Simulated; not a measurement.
# Single-point calculation of SrCl2

SrCl2 (3 atoms in the cell), computed with DFT, PBE, plane waves, PAW, no spin polarisation.

The structure derives from an entry of the Crystallography Open Database. Figures and captions count atoms from 1; the log counts them from 0 in places.

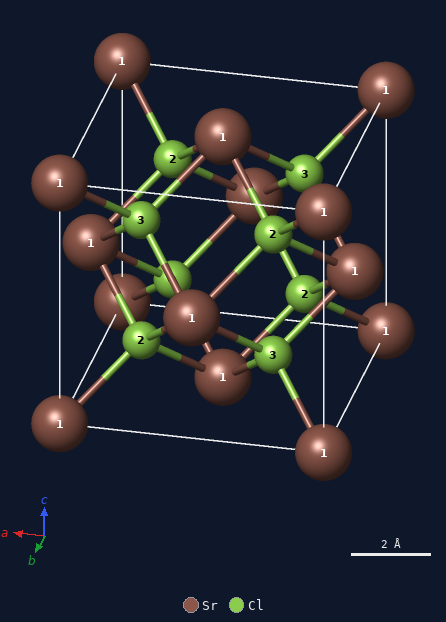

The input geometry (ball-and-stick view of the cell 4 times as large as that of the calculation, set on its symmetry axes, seen at an oblique angle; atoms are numbered from 1 in the order of the input). Near neighbours in the crystal (not all of them lie inside the picture): Sr has 8 Cl at 2.99 Å; Cl has 4 Sr at 2.99 Å.

**Key numbers**

| quantity | value |
| --- | --- |
| outcome | converged |
| space group (tolerance 0.01 Å) | Fm-3m (225) |
| electrons treated | 24 |
| free energy | −5710.6936 eV |
| Fermi energy | 6.184 eV |
| gap on the k-point mesh | 5.48 eV |
| pressure | 2.44 GPa |
| largest force (length of the vector) | under 0.001 eV/Å |
| hardware | 1 thread of Arm Neoverse V1, 24 GiB of memory available, shared host |
| wall time | 2.2 s |
| peak memory | 0.3 GiB |

**Remarks**

Settings chosen away from the usual ones: scf.initial_density.chi_scale set to 0.3.

**The input**
```yaml
crystal:
  lattice:
    - [0.0, 3.4473729865, 3.4473729865]
    - [3.4473729865, 0.0, 3.4473729865]
    - [3.4473729865, 3.4473729865, 0.0]
  atoms:
    - { symbol: Sr, position: [0.0, 0.0, 0.0] }
    - { symbol: Cl, position: [0.25, 0.25, 0.25] }
    - { symbol: Cl, position: [0.75, 0.75, 0.75] }
basis:
  ecutwfc: 420
kpoints:
  mp_grid: { grid: [6, 6, 6] }
hamiltonian:
  xc: pbe
scf:
  occupations: { method: gaussian, width: 0.02 }
  initial_density: { chi_scale: 0.3 }
output:
  forces: true
  eigenvalues: true
  stress: true
```

Command:
```bash
dft run input.yaml --threads 1 --pin off --max-ram 2560MiB --backend cpu --events-out ev --progress --plain --runs-dir out
```

**Output**
```
Engine: dft, aarch64-unknown-linux-gnu
Pseudopotentials: kind: paw
Pseudopotential: Sr, paw, valence charge 10, recommended cutoff 420 eV (normal), Sr.paw
Pseudopotential: Cl, paw, valence charge 7, recommended cutoff 420 eV (normal), Cl.paw
Functional definition: PBE
  parameter kappa = 0.804
  parameter beta = 0.06672455060314922
  exchange = pbe_x(kappa = kappa, mu = beta*pi^2/3)
  correlation = pbe_c(beta = beta)
Crystal: 3 atoms, lattice volume = 81.940 Å³
Basis set: ecut = 420 eV, 1639 PW (Γ), exchange–correlation on 72×72×72 points (8 copies of the dense FFT grid, shifted against one another)
Bands: 16, of which v1, the nominal top of the filled ones, is band 12 counted from 1 (11 counted from 0)
Symmetry: 48 space group operations
Space group: Fm-3m (ITA 225), of the structure as read, at distance tolerance 4.3e-5 Å
k-points: 16 of 216
Non-local potential: Sr, projectors of the file, l = 0: 3, l = 1: 2, l = 2: 2
Non-local potential: Cl, projectors of the file, l = 0: 2, l = 1: 2, l = 2: 2
PAW form: soft (Blöchl's): semilocal exchange-correlation on the pseudo side does not see the compensation charge
PAW one-centre angular grid: Sr, 110 points (default); XC on 64 Gauss nodes
PAW one-centre angular grid: Cl, 110 points (default); XC on 64 Gauss nodes
Initial density: superposition of atomic densities (chi_scale 0.3, normalization cell, long waves kept (reshape's long-wave potential 0.00 eV rms))
Initial wavefunctions: pseudopotential atomic-orbital guess
Functional: x = pbe(κ = 0.804, μ = 0.2195149727645171), c = pbe(β = 0.06672455060314922)
SCF iter   1: F=—  HF=-5730.826490 eV  |F-HF|=—  |Δ(HF+E_count)|=         —  Δρ=2.55e-1  dr2=1.31e2  ethr=3.10e-3  ⟨swp⟩=10.5  Hψ=2147  notcnv=0
preconditioner: auto → LDOS  [insulator: Δε(μ)=0.024 eV  Ē_g=5.308 eV  σ=0.020 eV  W_gap=0.59  n_scr=14 (ndim 8)  ℏωp=16.4 eV  f_vac=0.027  D(μ)=9.33/eV (n_scr^D=136)  ε∞_Penn≈10.6  β→1.0]
SCF iter   2: F=—  HF=-5711.459472 eV  |F-HF|=—  |Δ(HF+E_count)|=    1.94e1  Δρ=1.22e-1  dr2=1.02e1  ethr=3.10e-3  ⟨swp⟩=4.2  Hψ=861  notcnv=0  defer=3
preconditioner: auto → none  [insulator: Δε(μ)=5.182 eV  Ē_g=14.041 eV  σ=0.020 eV  W_gap=1.00  n_scr=14 (ndim 8)  ℏωp=19.2 eV  f_vac=0.076  D(μ)=0.00/eV (n_scr^D=0)  ε∞_Penn≈2.9  β→0.5]
SCF iter   3: F=—  HF=-5710.416782 eV  |F-HF|=—  |Δ(HF+E_count)|=    1.04e0  Δρ=5.00e-2  dr2=8.78e-1  ethr=3.10e-3  ⟨swp⟩=5.1  Hψ=937  notcnv=0
SCF iter   4: F=—  HF=-5710.778551 eV  |F-HF|=—  |Δ(HF+E_count)|=   3.62e-1  Δρ=1.49e-2  dr2=2.61e-1  ethr=3.10e-3  ⟨swp⟩=4.4  Hψ=628  notcnv=0  defer=1
SCF iter   5: F=—  HF=-5710.735893 eV  |F-HF|=—  |Δ(HF+E_count)|=   4.27e-2  Δρ=6.50e-3  dr2=9.07e-2  ethr=1.09e-3  ⟨swp⟩=3.0  Hψ=480  notcnv=0
SCF iter   6: F=—  HF=-5710.694804 eV  |F-HF|=—  |Δ(HF+E_count)|=   4.11e-2  Δρ=1.35e-3  dr2=3.27e-3  ethr=3.78e-4  ⟨swp⟩=3.8  Hψ=556  notcnv=0
SCF iter   7: F=—  HF=-5710.693594 eV  |F-HF|=—  |Δ(HF+E_count)|=   1.21e-3  Δρ=1.64e-4  dr2=2.27e-5  ethr=1.36e-5  ⟨swp⟩=3.5  Hψ=633  notcnv=0  defer=1
SCF iter   8: F=—  HF=-5710.693599 eV  |F-HF|=—  |Δ(HF+E_count)|=   4.70e-6  Δρ=1.98e-5  dr2=5.93e-7  ethr=9.47e-8  ⟨swp⟩=2.5  Hψ=448  notcnv=0  defer=1
SCF iter   9: F=-5710.693599 eV  HF=-5710.693599 eV  |F-HF|=3.01e-9  |Δ(HF+E_count)|=   1.46e-7  Δρ=1.79e-6  dr2=3.95e-9  ethr=4.17e-10  ⟨swp⟩=9.5  Hψ=1745  notcnv=0
SCF 1 converged in 9 iterations: F = -5710.693599 eV  dr2 = 3.95e-9
  greatest PAW one-centre occupation: 0.987 electrons in one spin orbital (limit 2), on the Sr atom at site 0 (counted from 0), in its partial waves of l = 0
```

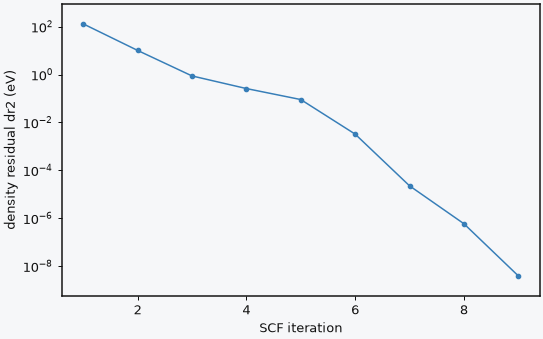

Convergence of the self-consistent field: density residual dr2 against the SCF iteration. The residual falls at every step.

```
SCF converged after 9 iterations
Free energy (F): -5710.693599 eV
Harris-Foulkes:  -5710.693599 eV  (|F-HF|=3.01e-9)
Internal energy: -5710.693599 eV  (E = F + TS)
E sigma→0 (E₀):  -5710.693599 eV
Fermi energy:    6.183965 eV
--- Per-component energies (eV) ---
  E_band       = -139.002438
  E_kinetic    = 569.918274
  E_local      = -1160.657288  (includes V_loc(G=0)·N_el)
  E_nonlocal   = 258.958976
  E_hartree    = 318.020175
  E_xc         = -389.565746
  E_vxc        = -408.690410  (∫ρ·V_xc dr)
  E_paw        = -4013.400531  (= ΣΔE_a)
  E_vpaw       = -34.572493  (= ΣTr[D̂ρ^β])
  E_aug_tail   = 0.000180  (compensation charges beyond the density's cutoff)
  E_ewald      = -1293.967638
  E_smearing   = -0.000000  (= −TS)
  E_closure    = 0.000000  (closes the sum)
  Σ components = -5710.693599   (vs F -5710.693599, Δ=0.00e0)
--- Forces (eV/Å), atoms counted from 1 ---
  atom   1  Sr    -0.00000000     0.00000000    -0.00000000
  atom   2  Cl    -0.00000000     0.00000000    -0.00000000
  atom   3  Cl    -0.00000000    -0.00000000     0.00000000
  max |Σ_I F_I| component: 2.02e-18 eV/Å
--- Stress (GPa, compression-positive) ---
        2.443832      -0.000000      -0.000000
        0.000000       2.443832      -0.000000
        0.000000      -0.000000       2.443832
  P = ⅓ Tr σ = 2.4438 GPa (24.438 kbar)
--- Band table (eV; the first three rows and the last of 16) ---
  k-point 0: bands = ["-29.2643", "-11.2759", "-11.2759", "-11.2759", "-9.9689", "-9.0464", "1.1992", "1.1992", "1.1992", "3.0946", "3.0946", "3.0946", "8.9254", "9.5289", "9.5289", "12.4706"]
  k-point 1: bands = ["-29.2633", "-11.3957", "-11.2801", "-11.2801", "-9.7829", "-9.1072", "1.3065", "1.3065", "1.4009", "2.7705", "2.9366", "2.9366", "9.5283", "9.7562", "9.7562", "11.5123"]
  k-point 2: bands = ["-29.2613", "-11.5703", "-11.2884", "-11.2884", "-9.5539", "-9.1391", "1.5752", "1.5752", "1.7845", "2.2258", "2.5904", "2.5904", "10.1035", "10.1035", "10.3637", "11.6206"]
  k-point 15: bands = ["-29.2589", "-11.6280", "-11.4295", "-11.3163", "-9.2883", "-9.1375", "0.7380", "1.2523", "1.8178", "2.5723", "3.0820", "3.3677", "9.4140", "10.6496", "10.7780", "10.9725"]
```
